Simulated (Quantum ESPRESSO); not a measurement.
## MgO (Periclase) under biaxial strain, [001] free

How do the gap, the valleys and the masses of MgO (Periclase) change in a film strained to its substrate, grown along [001]? The cell was relaxed beforehand at this level; its volume lies 2.1 % over that of the starting entry.

Program: Quantum ESPRESSO 7.5. Level of theory: DFT PBE, scalar-relativistic, plane waves, SSSP efficiency pseudopotentials. Results are calculated unless marked as measured.

The database entry behind the starting cell differs from later determinations by our own check (about 0.1 % long), so it need not match the best structure at ambient conditions.

### Step 1. The starting structure

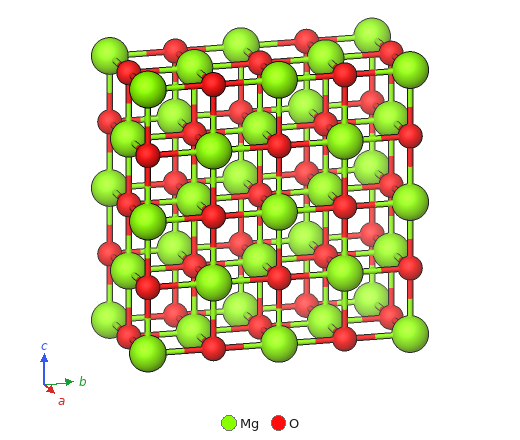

Start, viewed slightly off an axis; magnesium green, oxygen red. 1×2×2 cells are drawn. This picture shows the conventional cell, with its axes. Some periodic images of atoms are drawn too.

### Step 2. Ground state

The ground state of the cell from which the strained cells are made.

File scf.in:

```
&control
   calculation = 'scf'
   prefix = 'x'
   outdir = './tmp'
   pseudo_dir = './pseudo'
   tprnfor = .true.
   tstress = .true.
/
&system
   ibrav = 0
   nat = 2
   ntyp = 2
   ecutwfc = 60.0
   ecutrho = 480.0
   occupations = 'fixed'
   nbnd = 6
/
&electrons
   conv_thr = 1.0d-12
   mixing_beta = 0.7
   electron_maxstep = 100
/
ATOMIC_SPECIES
 Mg     24.3050  Mg.upf
 O      15.9990  O.upf
CELL_PARAMETERS angstrom
     0.000000000    2.123229414    2.123229414
     2.123229414    0.000000000    2.123229414
     2.123229414    2.123229414    0.000000000
ATOMIC_POSITIONS crystal
 Mg     0.000000000   0.000000000   0.000000000
 O      0.500000000   0.500000000   0.500000000
K_POINTS automatic
 8 8 8 0 0 0
```

On the command line:

```
OMP_NUM_THREADS=1 mpirun -n 4 pw.x -nk 4 -in scf.in > scf.out
```

What it wrote:

```text
Program PWSCF v.7.5

     This program is part of the open-source Quantum ESPRESSO suite
     for quantum simulation of materials; please cite
         "P. Giannozzi et al., J. Phys.:Condens. Matter 21 395502 (2009);
         "P. Giannozzi et al., J. Phys.:Condens. Matter 29 465901 (2017);
         "P. Giannozzi et al., J. Chem. Phys. 152 154105 (2020);
     in publications or presentations arising from this work. More details at

     file Mg.upf: wavefunction(s)  3S renormalized
[...]
Total force =     0.000000     Total SCF correction =     0.000000

     Computing stress (Cartesian axis) and pressure

          total   stress  (Ry/bohr**3)                   (kbar)     P=       -0.17
[...]
-0.00000000  -0.00000116  -0.00000000           -0.00       -0.17       -0.00
  -0.00000000  -0.00000000  -0.00000116           -0.00       -0.00       -0.17

     Writing all to output data dir ./tmp/x.save/ :
     XML data file, charge density, pseudopotentials, collected wavefunctions

   JOB DONE.
[key lines of the parts left out:]
!    total energy              =     -75.53766193 Ry
convergence has been achieved in  12 iterations
```

The job ended after 3.1 s (4 MPI ranks of Arm Neoverse V1, shared host; peak memory 0.08 GiB).

Numbers from this step:

```
free energy                  : -1027.7422 eV
energy per atom              : -513.8711 eV
volume per atom              : 9.572 Å³
pressure                     : -0.017 GPa
gap on the ground-state mesh : 4.489 eV
```

At this level the gap is 4.49 eV on the k-mesh of the self-consistent run, which can miss the band edges.

### Step 3. Cell, strain +0 %

The unstrained member of the series.

Changes to scf.in since step 2:

```diff
@@ -14,7 +14,8 @@
    ecutrho = 480.0
-   occupations = 'fixed'
-   nbnd = 6
+   occupations = 'smearing'
+   smearing = 'gaussian'
+   degauss = 0.001
 /
 &electrons
-   conv_thr = 1.0d-12
+   conv_thr = 1.0d-10
    mixing_beta = 0.7
```

What it wrote:

```text
[banner, memory and clock lines left out]
Program PWSCF v.7.5

     file Mg.upf: wavefunction(s)  3S renormalized
     file O.upf: wavefunction(s)  2P renormalized
     Message from routine setup:
     using ibrav=0 with symmetry is DISCOURAGED, use correct ibrav instead

     G-vector sticks info

     bravais-lattice index     =            0
     lattice parameter (alat)  =       5.6743  a.u.
     unit-cell volume          =     129.1866 (a.u.)^3
[...]
Total force =     0.000000     Total SCF correction =     0.000000

     Computing stress (Cartesian axis) and pressure

          total   stress  (Ry/bohr**3)                   (kbar)     P=       -0.17
  -0.00000118   0.00000000   0.00000000           -0.17        0.00        0.00
   0.00000000  -0.00000118   0.00000000            0.00       -0.17        0.00
   0.00000000   0.00000000  -0.00000118            0.00        0.00       -0.17

     XML data file, charge density, pseudopotentials, collected wavefunctions
[key lines of the parts left out:]
!    total energy              =     -75.53766193 Ry
the Fermi energy is     6.0798 ev
convergence has been achieved in  10 iterations
```

Run time: 2.9 s. Hardware: 4 MPI ranks; peak memory 0.08 GiB.

The pressure is -0.02 GPa.

The run ends at a pressure of -0.02 GPa.

### Step 4. Band edges, strain +0 %

The curvature is taken from levels at small steps around each extremum, in 13 directions and at two step lengths.

File bands.in:

```
&control
  verbosity = 'high'
   calculation = 'bands'
   prefix = 'x'
   outdir = './tmp'
   pseudo_dir = './pseudo'
/
&system
  nbnd = 12
   ibrav = 0
   nat = 2
   ntyp = 2
   ecutwfc = 60.0
   ecutrho = 480.0
   occupations = 'smearing'
   smearing = 'gaussian'
   degauss = 0.001
/
&electrons
  diago_full_acc = .true.
  diago_thr_init = 1.0d-9
   conv_thr = 1.0d-10
   mixing_beta = 0.7
   electron_maxstep = 100
/
ATOMIC_SPECIES
 Mg     24.3050  Mg.upf
 O      15.9990  O.upf
CELL_PARAMETERS angstrom
     0.000000000    2.123229414    2.123229414
     2.123229414    0.000000000    2.123229414
     2.123229414    2.123229414    0.000000000
ATOMIC_POSITIONS crystal
 Mg     0.000000000   0.000000000   0.000000000
 O      0.500000000   0.500000000   0.500000000
K_POINTS crystal
 106
   0.000000000  0.000000000  0.000000000 1
   0.000000000  0.002703380  0.002703380 1
   0.002703380  0.000000000  0.002703380 1
   0.002703380  0.002703380  0.000000000 1
   0.001911578  0.001911578  0.003823156 1
  -0.001911578  0.001911578  0.000000000 1
   0.001911578  0.003823156  0.001911578 1
  -0.001911578  0.000000000  0.001911578 1
      [... 98 more points cut here ...]
```

On the command line:

```
OMP_NUM_THREADS=1 mpirun -n 4 pw.x -nk 4 -in bands.in > bands.out
```

What it wrote:

```text
[banner, memory and clock lines left out]
Program PWSCF v.7.5

     file Mg.upf: wavefunction(s)  3S renormalized
     file O.upf: wavefunction(s)  2P renormalized

     Atomic positions and unit cell read from directory:
     ./tmp/x.save/

     Message from routine setup:
     using ibrav=0 with symmetry is DISCOURAGED, use correct ibrav instead

     G-vector sticks info

     bravais-lattice index     =            0
     lattice parameter (alat)  =       5.6743  a.u.
     unit-cell volume          =     129.1866 (a.u.)^3
     number of atoms/cell      =            2
[...]
24.8836  26.6656  26.6687  28.9689

          k =-0.0000 0.0038 0.0000 (   965 PWs)   bands (ev):

   -11.7696   5.3899   5.3905   5.3905   9.8806  21.0696  21.0717  21.0717
    24.8836  26.6656  26.6687  28.9689

          k = 0.0000-0.0000 0.0038 (   965 PWs)   bands (ev):

   -11.7696   5.3899   5.3905   5.3905   9.8806  21.0696  21.0717  21.0717
    24.8836  26.6656  26.6687  28.9689

     [... levels at further points cut ...]
          k = 0.0083-0.0083-0.0083 (   965 PWs)   bands (ev):

   -11.7683   5.3803   5.3897   5.3897   9.8900  21.0451  21.0749  21.0749
    24.9144  26.6503  26.6503  28.9675

     XML data file, pseudopotentials, collected wavefunctions
```

The job ended after 8 s (4 MPI ranks; peak memory 0.08 GiB; 32 s of CPU time).

Principal masses from central differences at 0.008 and 0.03 1/Å; none where several bands meet, where no mass tensor could be fitted or where the gap at the point is too small for a parabola; 0.04 and 0.08 1/Å away from Γ, extrapolated to zero step, since the plane-wave count jumps with k. Band extrema:

```csv
band,point,k1,k2,k3,valleys in the zone,degeneracy,E - E_VBM (eV),direct gap there (eV),m1 (m_e),m2 (m_e),m3 (m_e),DOS mass of one valley (m_e),conductivity mass (m_e),non-parabolicity (1/eV)
conduction,Γ,0,0,0,1,1,4.489,4.489,0.337,0.337,0.337,0.337,0.337,-
valence,Γ,0,0,0,1,3,0,4.489,-,-,-,-,-,-
```

The gap is 4.489 eV.

### Step 5. Cell, strain -0.5 %

The strain in the plane is imposed. The free axis is adjusted in a few runs until its stress vanishes, with the ions relaxed where symmetry leaves them free; the last run is shown.

The cell differs from the one that the last finished run ended in (c 3.003 → 2.988 Å, γ 60.0 → 59.7°; other edges change by under 0.2 %).

Changes to scf.in since step 3:

```diff
@@ -27,5 +27,5 @@
 CELL_PARAMETERS angstrom
-     0.000000000    2.123229414    2.123229414
-     2.123229414    0.000000000    2.123229414
-     2.123229414    2.123229414    0.000000000
+     0.000000000    2.112613267    2.130249188
+     2.112613267    0.000000000    2.130249188
+     2.112613267    2.112613267    0.000000000
 ATOMIC_POSITIONS crystal
```

On the command line:

```
OMP_NUM_THREADS=1 mpirun -n 4 pw.x -nk 4 -in scf.in > scf.out
```

What it wrote:

```text
[banner, memory and clock lines left out]
Program PWSCF v.7.5

     file Mg.upf: wavefunction(s)  3S renormalized
     file O.upf: wavefunction(s)  2P renormalized
     Message from routine setup:
     using ibrav=0 with symmetry is DISCOURAGED, use correct ibrav instead

     G-vector sticks info

     bravais-lattice index     =            0
     lattice parameter (alat)  =       5.6695  a.u.
     unit-cell volume          =     128.3208 (a.u.)^3
[...]
Total force =     0.000000     Total SCF correction =     0.000000

     Computing stress (Cartesian axis) and pressure

          total   stress  (Ry/bohr**3)                   (kbar)     P=       10.53
   0.00010735   0.00000000  -0.00000000           15.79        0.00       -0.00
   0.00000000   0.00010735  -0.00000000            0.00       15.79       -0.00
  -0.00000000  -0.00000000   0.00000001           -0.00       -0.00        0.00

     XML data file, charge density, pseudopotentials, collected wavefunctions
[key lines of the parts left out:]
!    total energy              =     -75.53757773 Ry
the Fermi energy is     6.2108 ev
convergence has been achieved in  10 iterations
```

Elapsed: 3.9 s, on 4 MPI ranks; peak memory 0.22 GiB; 15 s of CPU time.

With a free strain of +0.33 %, built into this cell, the stress on the free axis is gone.

### Step 6. Band edges, strain -0.5 %

File bands.in:

```
&control
  verbosity = 'high'
   calculation = 'bands'
   prefix = 'x'
   outdir = './tmp'
   pseudo_dir = './pseudo'
/
&system
  nbnd = 12
   ibrav = 0
   nat = 2
   ntyp = 2
   ecutwfc = 60.0
   ecutrho = 480.0
   occupations = 'smearing'
   smearing = 'gaussian'
   degauss = 0.001
/
&electrons
  diago_full_acc = .true.
  diago_thr_init = 1.0d-9
   conv_thr = 1.0d-10
   mixing_beta = 0.7
   electron_maxstep = 100
/
ATOMIC_SPECIES
 Mg     24.3050  Mg.upf
 O      15.9990  O.upf
CELL_PARAMETERS angstrom
     0.000000000    2.112613267    2.130249188
     2.112613267    0.000000000    2.130249188
     2.112613267    2.112613267    0.000000000
ATOMIC_POSITIONS crystal
 Mg     0.000000000   0.000000000   0.000000000
 O      0.500000000   0.500000000   0.500000000
K_POINTS crystal
 106
   0.000000000  0.000000000  0.000000000 1
   0.000000000  0.002689863  0.002689863 1
   0.002689863  0.000000000  0.002689863 1
   0.002712318  0.002712318  0.000000000 1
   0.001902020  0.001902020  0.003804040 1
  -0.001902020  0.001902020  0.000000000 1
   0.001917898  0.003819918  0.001902020 1
  -0.001917898 -0.000015878  0.001902020 1
      [... 98 more points cut here ...]
```

On the command line:

```
OMP_NUM_THREADS=1 mpirun -n 4 pw.x -nk 4 -in bands.in > bands.out
```

What it wrote:

```text
[banner, memory and clock lines left out]
Program PWSCF v.7.5

     file Mg.upf: wavefunction(s)  3S renormalized
     file O.upf: wavefunction(s)  2P renormalized

     Atomic positions and unit cell read from directory:
     ./tmp/x.save/

     Message from routine setup:
     using ibrav=0 with symmetry is DISCOURAGED, use correct ibrav instead

     G-vector sticks info

     bravais-lattice index     =            0
     lattice parameter (alat)  =       5.6695  a.u.
     unit-cell volume          =     128.3208 (a.u.)^3
     number of atoms/cell      =            2
[...]
25.0048  26.6634  26.9293  28.9677

          k =-0.0000 0.0038-0.0000 (   965 PWs)   bands (ev):

   -11.7385   5.4490   5.4496   5.4676  10.0090  21.1177  21.2024  21.2046
    25.0048  26.6634  26.9293  28.9677

          k =-0.0000 0.0000 0.0038 (   965 PWs)   bands (ev):

   -11.7385   5.4496   5.4496   5.4670  10.0090  21.1156  21.2046  21.2046
    25.0047  26.6609  26.9316  28.9700

     [... levels at further points cut ...]
          k = 0.0083-0.0083-0.0083 (   965 PWs)   bands (ev):

   -11.7371   5.4417   5.4488   5.4645  10.0184  21.1088  21.1900  21.2077
    25.0355  26.6465  26.9133  28.9828

     XML data file, pseudopotentials, collected wavefunctions
```

It took 7.8 s on 4 MPI ranks; peak memory 0.22 GiB.

Principal masses from central differences at 0.008 and 0.03 1/Å; none where several bands meet, where no mass tensor could be fitted or where the gap at the point is too small for a parabola; 0.04 and 0.08 1/Å away from Γ, extrapolated to zero step, since the plane-wave count jumps with k; none for the valence maximum, since another band lies close below it and the curvature changes within a few kT or between the two step lengths. Band extrema:

```csv
band,point,k1,k2,k3,valleys in the zone,degeneracy,E - E_VBM (eV),direct gap there (eV),m1 (m_e),m2 (m_e),m3 (m_e),DOS mass of one valley (m_e),conductivity mass (m_e),non-parabolicity (1/eV)
conduction,Γ,0,0,0,1,1,4.541,4.541,0.335,0.342,0.342,0.34,0.34,-
valence,Γ,0,0,0,1,1,0,4.541,-,-,-,-,-,-
```

The gap is 4.541 eV, +51 meV against the first member of the series.

### Step 7. Cell, strain +0.5 %

The cell differs from the one that the last finished run ended in (c 2.988 → 3.018 Å, α 60.1 → 59.9°, β 60.1 → 59.9°, γ 59.7 → 60.3°; other edges change by under 0.2 %).

Changes to scf.in since step 5:

```diff
@@ -27,5 +27,5 @@
 CELL_PARAMETERS angstrom
-     0.000000000    2.112613267    2.130249188
-     2.112613267    0.000000000    2.130249188
-     2.112613267    2.112613267    0.000000000
+     0.000000000    2.133845561    2.116209640
+     2.133845561    0.000000000    2.116209640
+     2.133845561    2.133845561    0.000000000
 ATOMIC_POSITIONS crystal
```

On the command line:

```
OMP_NUM_THREADS=1 mpirun -n 4 pw.x -nk 4 -in scf.in > scf.out
```

What it wrote:

```text
[banner, memory and clock lines left out]
Program PWSCF v.7.5

     file Mg.upf: wavefunction(s)  3S renormalized
     file O.upf: wavefunction(s)  2P renormalized
     Message from routine setup:
     using ibrav=0 with symmetry is DISCOURAGED, use correct ibrav instead

     G-vector sticks info

     bravais-lattice index     =            0
     lattice parameter (alat)  =       5.6791  a.u.
     unit-cell volume          =     130.0503 (a.u.)^3
[...]
Total force =     0.000000     Total SCF correction =     0.000000

     Computing stress (Cartesian axis) and pressure

          total   stress  (Ry/bohr**3)                   (kbar)     P=      -10.10
  -0.00010255  -0.00000000   0.00000000          -15.09       -0.00        0.00
  -0.00000000  -0.00010255   0.00000000           -0.00      -15.09        0.00
   0.00000000   0.00000000  -0.00000081            0.00        0.00       -0.12

     XML data file, charge density, pseudopotentials, collected wavefunctions
[key lines of the parts left out:]
!    total energy              =     -75.53761620 Ry
the Fermi energy is     5.9600 ev
convergence has been achieved in  10 iterations
```

Elapsed: 4 s, on 4 MPI ranks; peak memory 0.22 GiB; 16 s of CPU time.

With a free strain of -0.33 %, built into this cell, the stress on the free axis is gone.

### Step 8. Band edges, strain +0.5 %

File bands.in:

```
&control
  verbosity = 'high'
   calculation = 'bands'
   prefix = 'x'
   outdir = './tmp'
   pseudo_dir = './pseudo'
/
&system
  nbnd = 12
   ibrav = 0
   nat = 2
   ntyp = 2
   ecutwfc = 60.0
   ecutrho = 480.0
   occupations = 'smearing'
   smearing = 'gaussian'
   degauss = 0.001
/
&electrons
  diago_full_acc = .true.
  diago_thr_init = 1.0d-9
   conv_thr = 1.0d-10
   mixing_beta = 0.7
   electron_maxstep = 100
/
ATOMIC_SPECIES
 Mg     24.3050  Mg.upf
 O      15.9990  O.upf
CELL_PARAMETERS angstrom
     0.000000000    2.133845561    2.116209640
     2.133845561    0.000000000    2.116209640
     2.133845561    2.133845561    0.000000000
ATOMIC_POSITIONS crystal
 Mg     0.000000000   0.000000000   0.000000000
 O      0.500000000   0.500000000   0.500000000
K_POINTS crystal
 106
   0.000000000  0.000000000  0.000000000 1
   0.000000000  0.002716897  0.002716897 1
   0.002716897  0.000000000  0.002716897 1
   0.002694442  0.002694442  0.000000000 1
   0.001921136  0.001921136  0.003842272 1
  -0.001921136  0.001921136  0.000000000 1
   0.001905258  0.003826394  0.001921136 1
  -0.001905258  0.000015878  0.001921136 1
      [... 98 more points cut here ...]
```

On the command line:

```
OMP_NUM_THREADS=1 mpirun -n 4 pw.x -nk 4 -in bands.in > bands.out
```

What it wrote:

```text
[banner, memory and clock lines left out]
Program PWSCF v.7.5

     file Mg.upf: wavefunction(s)  3S renormalized
     file O.upf: wavefunction(s)  2P renormalized

     Atomic positions and unit cell read from directory:
     ./tmp/x.save/

     Message from routine setup:
     using ibrav=0 with symmetry is DISCOURAGED, use correct ibrav instead

     G-vector sticks info

     bravais-lattice index     =            0
     lattice parameter (alat)  =       5.6791  a.u.
     unit-cell volume          =     130.0503 (a.u.)^3
     number of atoms/cell      =            2
[...]
24.7659  26.4070  26.6753  28.6822

          k = 0.0000 0.0038-0.0000 (   965 PWs)   bands (ev):

   -11.8007   5.3134   5.3318   5.3324   9.7533  20.9401  20.9422  21.0278
    24.7659  26.4070  26.6753  28.6822

          k =-0.0000 0.0000 0.0038 (   965 PWs)   bands (ev):

   -11.8007   5.3128   5.3324   5.3324   9.7533  20.9422  20.9422  21.0256
    24.7660  26.4093  26.6732  28.6822

     [... levels at further points cut ...]
          k = 0.0083-0.0083-0.0083 (   969 PWs)   bands (ev):

   -11.7994   5.3082   5.3263   5.3315   9.7628  20.9237  20.9453  21.0227
    24.7966  26.3908  26.6567  28.6899

     XML data file, pseudopotentials, collected wavefunctions
```

It took 8.8 s on 4 MPI ranks; peak memory 0.22 GiB; 35 s of CPU time.

Principal masses from central differences at 0.008 and 0.03 1/Å; none where several bands meet, where no mass tensor could be fitted or where the gap at the point is too small for a parabola; 0.04 and 0.08 1/Å away from Γ, extrapolated to zero step, since the plane-wave count jumps with k. Band extrema:

```csv
band,point,k1,k2,k3,valleys in the zone,degeneracy,E - E_VBM (eV),direct gap there (eV),m1 (m_e),m2 (m_e),m3 (m_e),DOS mass of one valley (m_e),conductivity mass (m_e),non-parabolicity (1/eV)
conduction,Γ,0,0,0,1,1,4.42,4.42,0.333,0.333,0.339,0.335,0.335,-
valence,Γ,0,0,0,1,2,0,4.42,-,-,-,-,-,-
```

The gap is 4.420 eV, -69 meV against the first member of the series.

### Step 9. Cell, strain -1 %

The cell differs from the one that the last finished run ended in (a 3.005 → 2.998 Å, b 3.005 → 2.998 Å, c 3.018 → 2.973 Å, α 59.9 → 60.3°, β 59.9 → 60.3°, γ 60.3 → 59.4°).

Changes to scf.in since step 7:

```diff
@@ -27,5 +27,5 @@
 CELL_PARAMETERS angstrom
-     0.000000000    2.133845561    2.116209640
-     2.133845561    0.000000000    2.116209640
-     2.133845561    2.133845561    0.000000000
+     0.000000000    2.101997120    2.137621418
+     2.101997120    0.000000000    2.137621418
+     2.101997120    2.101997120    0.000000000
 ATOMIC_POSITIONS crystal
```

On the command line:

```
OMP_NUM_THREADS=1 mpirun -n 4 pw.x -nk 4 -in scf.in > scf.out
```

What it wrote:

```text
[banner, memory and clock lines left out]
Program PWSCF v.7.5

     file Mg.upf: wavefunction(s)  3S renormalized
     file O.upf: wavefunction(s)  2P renormalized
     Message from routine setup:
     using ibrav=0 with symmetry is DISCOURAGED, use correct ibrav instead

     G-vector sticks info

     bravais-lattice index     =            0
     lattice parameter (alat)  =       5.6653  a.u.
     unit-cell volume          =     127.4740 (a.u.)^3
[...]
Total force =     0.000000     Total SCF correction =     0.000000

     Computing stress (Cartesian axis) and pressure

          total   stress  (Ry/bohr**3)                   (kbar)     P=       21.86
   0.00022282  -0.00000000  -0.00000000           32.78       -0.00       -0.00
  -0.00000000   0.00022282   0.00000000           -0.00       32.78        0.00
   0.00000000   0.00000000   0.00000011            0.00        0.00        0.02

     XML data file, charge density, pseudopotentials, collected wavefunctions
[key lines of the parts left out:]
!    total energy              =     -75.53734831 Ry
the Fermi energy is     6.3417 ev
convergence has been achieved in  10 iterations
```

The job ended after 4 s (4 MPI ranks; peak memory 0.22 GiB; 16 s of CPU time).

With a free strain of +0.68 %, built into this cell, the stress on the free axis is gone.

(Continued in part 2 of 3.)

[Launcher and loader lines and one remark on files are left out of these logs.]

[Logs are printed without paths, hosts, clocks, repeated set-up lines and the standing remarks that a program may print on its own settings, such as how far it seeks lower states.]

[Hosts, paths, dates, database ids (printed as entryN), source tags and the programs' standing remarks are cut or masked in the printed files.]
